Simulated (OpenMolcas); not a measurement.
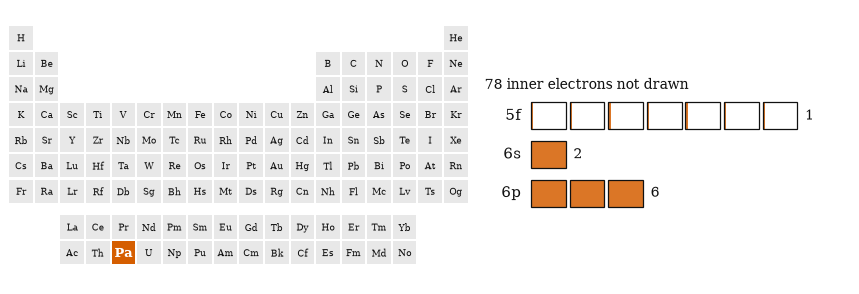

Left, the place of protactinium in the periodic table; right, the outer shells of the leading configuration of the lowest level: a box for each of the 2l + 1 orbitals, shaded by the share of the shell that is filled, with the electron count at the right.

**Run report: Pa⁴⁺, multiconfigurational calculation**

- system: Pa⁴⁺, among 8 point charges of −1 e at 2.75 Å, hexagonal bipyramid (D6h), axial distortion 0.88, whose field is part of the energies.
- method: state-averaged SS-CASPT2, IPEA shift 0.25, imaginary shift 0.1 hartree, closed shells 6s 6p correlated, active space 1 electron in the shell 5f, basis ANO-RCC-VDZP, DKH2 scalar Hamiltonian, spin-orbit coupling by RASSI with atomic mean-field integrals (OpenMolcas)

## Results in brief

- outcome: converged
- energy of the lowest spin-free term: −27181.94944 hartree
- energy of the lowest spin-orbit level: −27181.96542 hartree
- CASPT2 correlation energy: −0.1521 hartree
- largest spread among components of a term: 4.2 cm⁻¹
- lowest reference weight: 0.955
- hardware: 1 CPU thread, shared host
- wall time: 1.7 s

## Notes

Limits: point charges have no covalency.

## Input
```
&GATEWAY
Coord
1

Pa 0.0 0.0 0.0
Basis=ANO-RCC-VDZP
Group=XYZ
NoMove
AngMom=0.0 0.0 0.0
AMFI
XField
4 Angstrom 0
2.750000 0.000000 0.000000 -1.000000
1.375000 2.381570 0.000000 -1.000000
1.375000 -2.381570 0.000000 -1.000000
0.000000 0.000000 2.420000 -1.000000
&SEWARD
&RASSCF
FileOrb=start.orb
Symmetry=2
Spin=2
nActEl=1 0 0
Inactive=21 22
Ras2=0 7
CIRoot=7 7 1
SDav=7
CIMx=300
Iter=120 100
PrWF=0.3
OrbListing=Nothing
MaxOrb=0
>>> COPY $Project.JobIph JOB001
&RASSI
NrOfJobIphs=1 7
1 2 3 4 5 6 7
IphNames
JOB001
EJob
SpinOrbit
DIPRint=1.0
SOCoupling=1000.0
Subsets=2
Property=9
'ANGMOM' 1 'ANGMOM' 2 'ANGMOM' 3 'MLTPL  1' 1 'MLTPL  1' 2 'MLTPL  1' 3
'AMFI' 1 'AMFI' 2 'AMFI' 3
SOProperty=3
'ANGMOM' 1 'ANGMOM' 2 'ANGMOM' 3
>>> COPY JOB001 $Project.JobIph
&CASPT2
Multistate=7 1 2 3 4 5 6 7
NoMult
Frozen=20 19
IPEA=0.25
Imaginary=0.1
MaxIter=60
WThr=0.0 0.3 0.05
PrWF=0.5
NoMix
```

The file start.orb holds starting orbitals from an earlier step. A driver script formed the levels outside the program, from RASSI's spin-orbit matrix and the CASPT2 energies (for multi-state variants, the effective Hamiltonian), averaged over the components of each term or state. The log and the time are those of the CASPT2 step.

## Output (extracts)
```
--- CASPT2 ---
Orbital specifications:
      -----------------------

      Symmetry species                           1   2
                                                ag  au
      Frozen orbitals                           20  19
      Inactive orbitals                          1   3
      Active orbitals                            0   7
      Secondary orbitals                        21  13
      Deleted orbitals                           0   0
      Number of basis functions                 42  42
Type of calculation                        SS-CASPT2
      Fock operator                              state-specific
      IPEA shift                                 0.25
      Real shift                                 0.00
      Imaginary shift                            0.10
      The input orbitals will be transformed to quasi-canonical
Reference energy:      -27181.7972982665
      E2 (Non-variational):      -0.1519749131
      Shift correction:          -0.0001528740
      E2 (Variational):          -0.1521277871
      Total energy:          -27181.9494260536
      Residual norm:              0.0000000830
      Reference weight:           0.95559
      Contributions to the CASPT2 correlation energy
      Active & Virtual Only:         -0.0000000000
      One Inactive Excited:          -0.0320741294
      Two Inactive Excited:          -0.1199007837
Reference energy:      -27181.7972982661
      E2 (Non-variational):      -0.1519939439
      Shift correction:          -0.0001530505
      E2 (Variational):          -0.1521469943
      Total energy:          -27181.9494452604
      Residual norm:              0.0000000840
      Reference weight:           0.95557
      Contributions to the CASPT2 correlation energy
      Active & Virtual Only:         -0.0000000000
      One Inactive Excited:          -0.0320931602
      Two Inactive Excited:          -0.1199007837
::    CASPT2 Root  1     Total energy: -27181.94942605
::    CASPT2 Root  2     Total energy: -27181.94944526
::    CASPT2 Root  3     Total energy: -27181.94736152
::    CASPT2 Root  4     Total energy: -27181.94736145
::    CASPT2 Root  5     Total energy: -27181.94521115
::    CASPT2 Root  6     Total energy: -27181.94383504
::    CASPT2 Root  7     Total energy: -27181.94340582
```

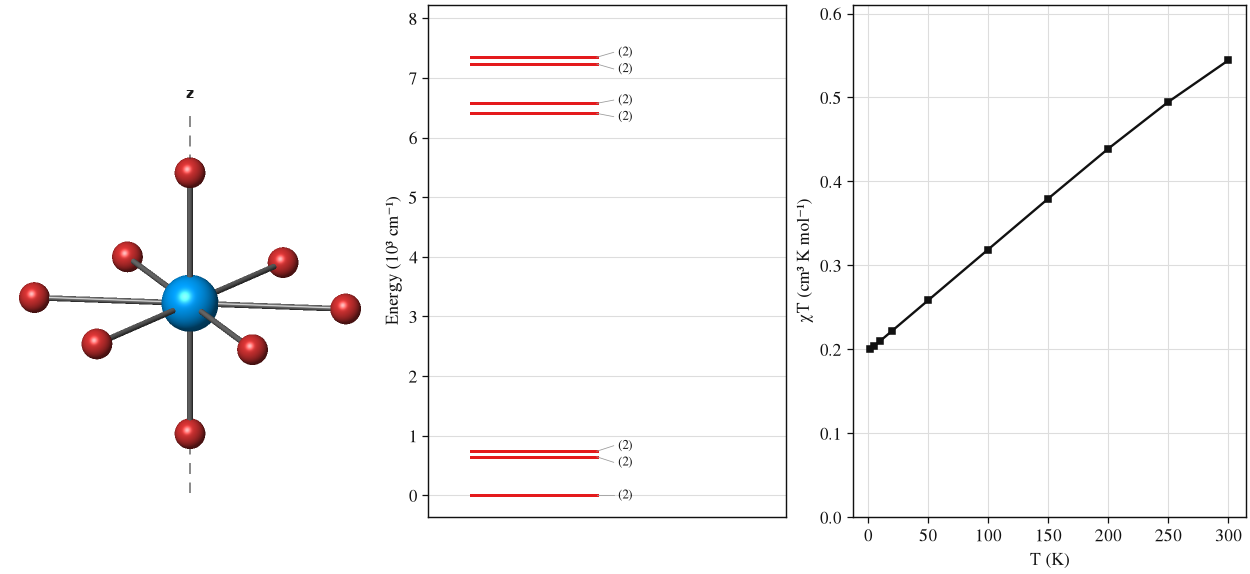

Pa⁴⁺ (5f) among 8 point charges of −1 e at 2.75 Å, arranged as: hexagonal bipyramid (D6h), axial distortion 0.88, with its levels and susceptibility. Labels give the representation in O, Td, D4 or D3 as the site allows (double group for half-integer spin) where it could be assigned and, in brackets, the degeneracy; spin-free states, where drawn, share the zero of the spin-orbit levels. Powder susceptibility by Van Vleck's formula. The ground level is a Kramers doublet, 100 % from states of spin multiplicity 2, effective J = 2.50, with |mJ| = 3/2 the largest share (100 %). Its principal g values are 0.00, 0.00 and 2.51, easy-axis. The next level lies at 645 cm⁻¹. The lowest J multiplet spreads over 739 cm⁻¹. χT is 0.200 cm³ K mol⁻¹ at 2 K and 0.544 at 300 K, an effective moment of 2.09 μB.
